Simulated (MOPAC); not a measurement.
# PM6-D3H4X run of C6H14S (butyl ethyl sulfide)

Aim: the adiabatic ionisation energy of C6H14S (butyl ethyl sulfide) at PM6-D3H4X, from 2 runs. 

The results are computed with MOPAC 23.2.5.

16 further runs of the same task are left out: 2 that didn't finish, 14 set aside as unsound or not needed.

**Experimental background.**

CRC Handbook of Chemistry and Physics quotes, for the gas at 298.15 K: heat of formation -30.5 kcal/mol.

The results are compared with them further down.

## 1. Starting point

The species is C6H14S (21 atoms), meant as a singlet with charge 0. As SMILES, `CCCCSCC`. All atoms were displaced at random from a relaxed shape. The run starts from this shape.

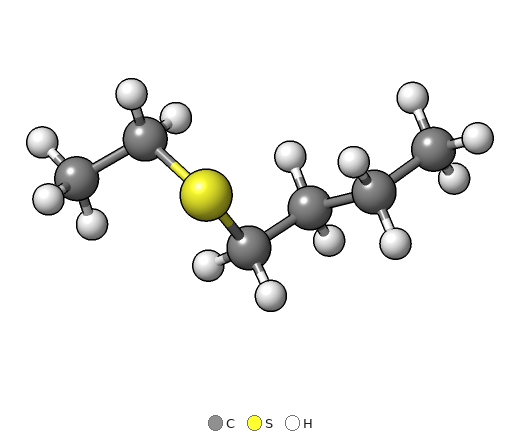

Viewed from a chosen angle; carbon grey, sulfur yellow, hydrogen white.

## 2. A structure relaxation at PM6-D3H4X

Contents of calc.mop:

```
PM6-D3H4X BONDS CYCLES=300 GNORM=0.01 PRECISE DISP AUX(PRECISION=9) THREADS=1


C     -1.846739 1    -0.397544 1     2.670677 1
C     -1.773040 1    -0.222043 1     1.156975 1
C     -0.507359 1    -0.873361 1     0.568408 1
C     -0.389234 1    -0.658511 1    -0.932598 1
S     -0.176193 1     1.086892 1    -1.396744 1
C      1.623642 1     1.269218 1    -1.094667 1
C      2.485495 1     0.703169 1    -2.218232 1
H     -1.840567 1    -1.458122 1     2.947365 1
H     -0.975760 1     0.049954 1     3.152036 1
H     -2.726121 1     0.061622 1     3.071381 1
H     -1.764061 1     0.831960 1     0.898090 1
H     -2.640758 1    -0.688734 1     0.686587 1
H      0.365812 1    -0.455168 1     1.077226 1
H     -0.517192 1    -1.957731 1     0.782026 1
H     -1.328707 1    -0.965738 1    -1.419838 1
H      0.422134 1    -1.250574 1    -1.345912 1
H      1.842049 1     0.834515 1    -0.135112 1
H      1.751388 1     2.367946 1    -1.030413 1
H      3.525918 1     0.876988 1    -2.002130 1
H      2.219276 1     1.156081 1    -3.155748 1
H      2.295609 1    -0.366330 1    -2.296087 1
```

Started as:

```bash
$ mopac calc.mop
```

calc.out:

```text
MOPAC v23.2.5
PM6-D3H4X CALCULATION RESULTS
[...]
 *  GNORM      - EXIT WHEN GRADIENT NORM DROPS BELOW 0.010
[...]
           Empirical Formula: C6 H14 S  =    21 atoms
      MOLECULAR POINT GROUP   :   C1
[...]
 CYCLE:     1 TIME:   0.020 TIME LEFT:  2.00D  GRAD.:    86.914 HEAT: -7.214206
[...]
 CYCLE:   177 TIME:   0.012 TIME LEFT:  2.00D  GRAD.:     0.045 HEAT: -12.51989
[...]
     SCF FIELD WAS ACHIEVED
[...]
                              SUM =        -12.51989 KCAL/MOL = FINAL HEAT OF FORMATION
          TOTAL ENERGY            =      -1100.56513 EV
          ELECTRONIC ENERGY       =      -5459.76830 EV
          CORE-CORE REPULSION     =       4359.20317 EV
          COSMO AREA              =        172.22 SQUARE ANGSTROMS
          COSMO VOLUME            =        174.19 CUBIC ANGSTROMS
          GRADIENT NORM           =          0.04454          =       0.00972 PER ATOM
          IONIZATION POTENTIAL    =          8.470066 EV
          HOMO LUMO ENERGIES (EV) =         -8.470  0.873
          NO. OF FILLED LEVELS    =         22
          MOLECULAR WEIGHT        =        118.2366         POINT GROUP:  C1
[...]
                             CARTESIAN COORDINATES
   1    C       -1.496036728    -0.395661998     2.640012969
   2    C       -1.561425727    -0.111173386     1.137115690
   3    C       -0.523801046    -0.936973899     0.358354954
   4    C       -0.589005803    -0.708024941    -1.145972111
   5    S       -0.286761685     1.020541362    -1.631465390
   6    C        1.381834531     1.446853516    -1.033899493
   7    C        2.451203922     0.582113063    -1.672080026
   8    H       -1.702102003    -1.469712208     2.842103995
   9    H       -0.489185761    -0.141473319     3.038447378
  10    H       -2.256174043     0.220628277     3.170264387
  11    H       -1.374977250     0.977111239     0.960740570
  12    H       -2.583846343    -0.353457883     0.760660954
  13    H        0.497638011    -0.695202318     0.738191246
[...]
              NET ATOMIC CHARGES AND DIPOLE CONTRIBUTIONS
  ATOM NO.   TYPE          CHARGE      No. of ELECS.   s-Pop       p-Pop       d-Pop
    1          C          -0.466042        4.4660     1.09143     3.37461
    2          C          -0.222971        4.2230     1.08655     3.13642
    3          C          -0.260258        4.2603     1.09032     3.16994
    4          C          -0.281213        4.2812     1.11116     3.17005
    5          S          -0.150321        6.1503     1.93073     4.09769     0.12190
    6          C          -0.240142        4.2401     1.10483     3.13531
    7          C          -0.457984        4.4580     1.08981     3.36817
    8          H           0.145825        0.8542     0.85418
    9          H           0.146344        0.8537     0.85366
   10          H           0.147576        0.8524     0.85242
   11          H           0.145692        0.8543     0.85431
   12          H           0.128404        0.8716     0.87160
[...]
 DIPOLE           X         Y         Z       TOTAL
 POINT-CHG.     0.954    -0.802     0.799     1.480
 HYBRID         0.322    -0.382     0.256     0.561
 SUM            1.276    -1.183     1.055     2.035
[...]
 * JOB ENDED NORMALLY *
[...]
```

It took 2.3 s on 1 thread of Arm Neoverse N1, shared host.

Steps, from the record of the run:

```
step  energy from the first frame kept (eV)  largest force (eV/Å)
   0                                 0.0000                1.3106
   8                                -0.2073                0.1897
  16                                -0.2169                0.0440
  24                                -0.2196                0.0320
  32                                -0.2207                0.0289
  40                                -0.2217                0.0161
  48                                -0.2220                0.0116
  56                                -0.2221                0.0083
  64                                -0.2223                0.0024
  72                                -0.2224                0.0209
  80                                -0.2226                0.0018
  88                                -0.2227                0.0102
  96                                -0.2228                0.0103
 104                                -0.2228                0.0072
 112                                -0.2231                0.0149
 120                                -0.2235                0.0046
 128                                -0.2235                0.0048
 136                                -0.2237                0.0017
 144                                -0.2264                0.0834
 152                                -0.2299                0.0247
 160                                -0.2301                0.0060
 168                                -0.2301                0.0043
 176                                -0.2301                0.0007
```

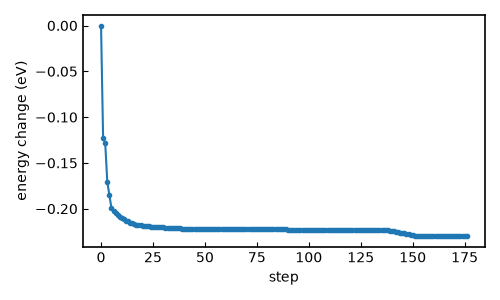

Energy along the run.

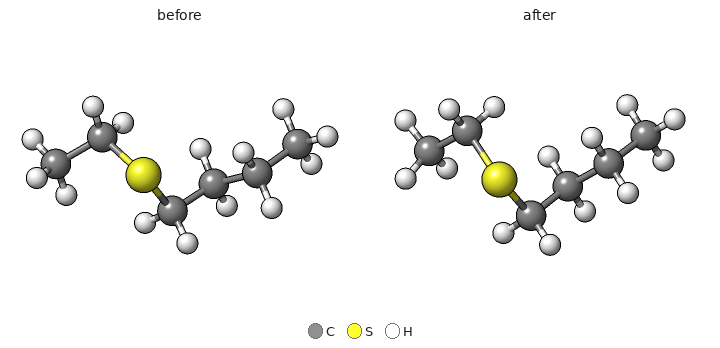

Before and after, at one scale.

After the run. Some bond lengths: C1–C2 1.531 Å, C2–C3 1.538 Å, C3–C4 1.523 Å, C4–S5 1.821 Å, S5–C6 1.823 Å, C6–C7 1.516 Å, C1–H8 1.112 Å, C1–H9 1.112 Å, C1–H10 1.113 Å, C2–H11 1.118 Å, C2–H12 1.116 Å, C3–H13 1.116 Å, C3–H14 1.120 Å, C4–H15 1.118 Å, C4–H16 1.114 Å, C6–H17 1.113 Å. Some angles: C1–C2–C3 111.6°, C2–C3–C4 113.0°, C3–C4–S5 113.5°, C4–S5–C6 106.7°, S5–C6–C7 112.0°, C1–C2–H11 109.2°, C1–C2–H12 109.3°, C3–C2–H11 109.3°, C3–C2–H12 109.3°, C2–C1–H8 110.5°.

## 3. The doublet cation: a structure relaxation at PM6-D3H4X

Contents of calc.mop:

```
PM6-D3H4X UHF CYCLES=300 GNORM=0.05 DISP DOUBLET CHARGE=1 AUX(PRECISION=6) THREADS=1
C6H14S, PM6-D3H4X

C -1.496037 1 -0.395662 1 2.640013 1
C -1.561426 1 -0.111173 1 1.137116 1
C -0.523801 1 -0.936974 1 0.358355 1
C -0.589006 1 -0.708025 1 -1.145972 1
S -0.286762 1 1.020541 1 -1.631465 1
C 1.381835 1 1.446854 1 -1.033899 1
C 2.451204 1 0.582113 1 -1.672080 1
H -1.702102 1 -1.469712 1 2.842104 1
H -0.489186 1 -0.141473 1 3.038447 1
H -2.256174 1 0.220628 1 3.170264 1
H -1.374977 1 0.977111 1 0.960741 1
H -2.583846 1 -0.353458 1 0.760661 1
H 0.497638 1 -0.695202 1 0.738191 1
H -0.710206 1 -2.023821 1 0.553672 1
H -1.617486 1 -0.916289 1 -1.532644 1
H 0.142019 1 -1.363826 1 -1.670818 1
H 1.409876 1 1.370832 1 0.076321 1
H 1.505792 1 2.516959 1 -1.336045 1
H 3.459609 1 1.001574 1 -1.445255 1
H 2.321186 1 0.553170 1 -2.780089 1
H 2.408816 1 -0.459632 1 -1.281289 1
```

Started as:

```bash
$ mopac calc.mop
```

calc.out, shortened:

```text
MOPAC v23.2.5
PM6-D3H4X CALCULATION RESULTS
[...]
 *  GNORM      - EXIT WHEN GRADIENT NORM DROPS BELOW 0.050
[...]
           Empirical Formula: C6 H14 S  =    21 atoms
      MOLECULAR POINT GROUP   :   C1
[...]
 CYCLE:     1 TIME:   0.027 TIME LEFT:  2.00D  GRAD.:    58.319 HEAT:  172.9180
[...]
 CYCLE:    84 TIME:   0.012 TIME LEFT:  2.00D  GRAD.:     0.045 HEAT:  170.0735
[...]
     SCF FIELD WAS ACHIEVED
[...]
                              SUM =        170.07352 KCAL/MOL = FINAL HEAT OF FORMATION
          TOTAL ENERGY            =      -1092.64826 EV
          ELECTRONIC ENERGY       =      -5475.31821 EV
          CORE-CORE REPULSION     =       4382.66995 EV
          COSMO AREA              =        171.58 SQUARE ANGSTROMS
          COSMO VOLUME            =        173.64 CUBIC ANGSTROMS
          GRADIENT NORM           =          0.04512          =       0.00985 PER ATOM
          IONIZATION POTENTIAL    =         14.941736 EV
          ALPHA SOMO LUMO (EV)    =        -14.942 -5.280
          BETA  SOMO LUMO (EV)    =        -15.017 -7.271
          NO. OF ALPHA ELECTRONS  =         22
          NO. OF BETA  ELECTRONS  =         21
          MOLECULAR WEIGHT        =        118.2366         POINT GROUP:  C1
[...]
                             CARTESIAN COORDINATES
[...]
              NET ATOMIC CHARGES AND DIPOLE CONTRIBUTIONS
  ATOM NO.   TYPE          CHARGE      No. of ELECS.   s-Pop       p-Pop       d-Pop
    1          C          -0.459521        4.4595     1.09136     3.36816
    2          C          -0.241557        4.2416     1.08925     3.15231
    3          C          -0.240661        4.2407     1.09521     3.14545
    4          C          -0.494309        4.4943     1.12983     3.36448
    5          S           0.758643        5.2414     1.88065     3.16847     0.19225
    6          C          -0.442790        4.4428     1.12264     3.32015
    7          C          -0.441583        4.4416     1.09050     3.35109
    8          H           0.165886        0.8341     0.83411
    9          H           0.156636        0.8434     0.84336
   10          H           0.170770        0.8292     0.82923
   11          H           0.120411        0.8796     0.87959
   12          H           0.149494        0.8505     0.85051
[...]
                    (S**2)  =    0.757981
[...]
 * JOB ENDED NORMALLY *
[...]
```

Run time: 1.4 s. Hardware: 1 thread of Arm Neoverse N1, shared host.

Step by step:

```
step  energy from the first frame kept (eV)  largest force (eV/Å)
   0                                 0.0000                1.5185
   4                                -0.1128                0.2474
   8                                -0.1190                0.0805
  12                                -0.1206                0.0309
  16                                -0.1210                0.0183
  20                                -0.1215                0.0199
  24                                -0.1218                0.0202
  28                                -0.1220                0.0119
  32                                -0.1222                0.0080
  36                                -0.1223                0.0147
  40                                -0.1227                0.0147
  44                                -0.1228                0.0093
  48                                -0.1229                0.0059
  52                                -0.1230                0.0068
  56                                -0.1230                0.0148
  60                                -0.1231                0.0057
  64                                -0.1232                0.0093
  68                                -0.1232                0.0179
  72                                -0.1233                0.0033
  76                                -0.1233                0.0040
  80                                -0.1233                0.0010
  83                                -0.1233                0.0009
```

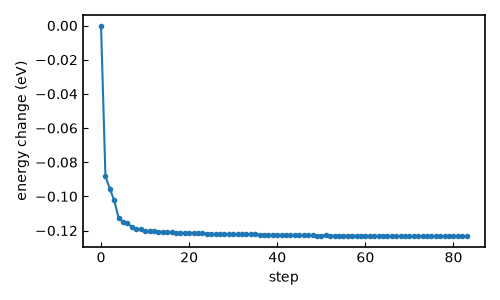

Energy along the run.

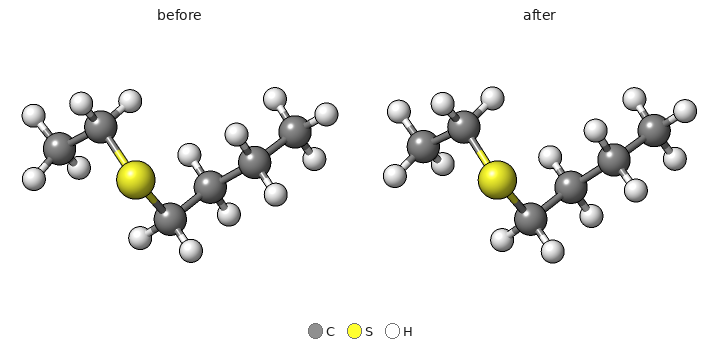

Before and after, at one scale.

After the run. Some bond lengths: C1–C2 1.529 Å, C2–C3 1.537 Å, C3–C4 1.533 Å, C4–S5 1.747 Å, S5–C6 1.756 Å, C6–C7 1.521 Å, C1–H8 1.115 Å, C1–H9 1.113 Å, C1–H10 1.117 Å, C2–H11 1.116 Å, C2–H12 1.120 Å, C3–H13 1.117 Å, C3–H14 1.127 Å, C4–H15 1.134 Å, C4–H16 1.130 Å, C6–H17 1.130 Å. Some angles: C1–C2–C3 110.9°, C2–C3–C4 113.1°, C3–C4–S5 112.9°, C4–S5–C6 110.7°, S5–C6–C7 112.0°, C1–C2–H11 108.5°, C1–C2–H12 108.5°, C3–C2–H11 110.8°, C3–C2–H12 109.6°, C2–C1–H8 110.9°.

## 4. Summary of results

At PM6-D3H4X:

```
                                                               quantity           value
                              run 1, PM6-D3H4X: total energy at the end    -40.44502 Eh
                                        run 1, PM6-D3H4X: dipole moment          2.04 D
                                          run 1, PM6-D3H4X: HOMO energy        -8.47 eV
                                          run 1, PM6-D3H4X: LUMO energy         0.87 eV
                                        run 1, PM6-D3H4X: HOMO–LUMO gap         9.34 eV
                                    run 1, PM6-D3H4X: dispersion energy   -10.74 kJ/mol
                                    run 1, PM6-D3H4X: heat of formation  -12.5 kcal/mol
                                doublet cation: total energy at the end    -40.15408 Eh
                             doublet cation: HOMO energy (over α and β)       -14.94 eV
                             doublet cation: LUMO energy (over α and β)        -7.27 eV
                                      doublet cation: dispersion energy   -10.89 kJ/mol
                                      doublet cation: heat of formation  170.1 kcal/mol
                                                   doublet cation: ⟨S²⟩           0.758
adiabatic ionisation energy (to the doublet cation, no zero-point term)        7.918 eV
```

In words: The adiabatic ionisation energy (to the doublet cation, no zero-point term) is 7.92 eV (183 kcal/mol). The optimisation (run 1, PM6-D3H4X) took 176 steps and changed the energy by -0.230 eV. The measured heat of formation at 298 K is -30.5 kcal/mol (CRC Handbook of Chemistry and Physics); the method is off by +18.0 kcal/mol. The optimisation (doublet cation) took 83 steps and changed the energy by -0.123 eV.
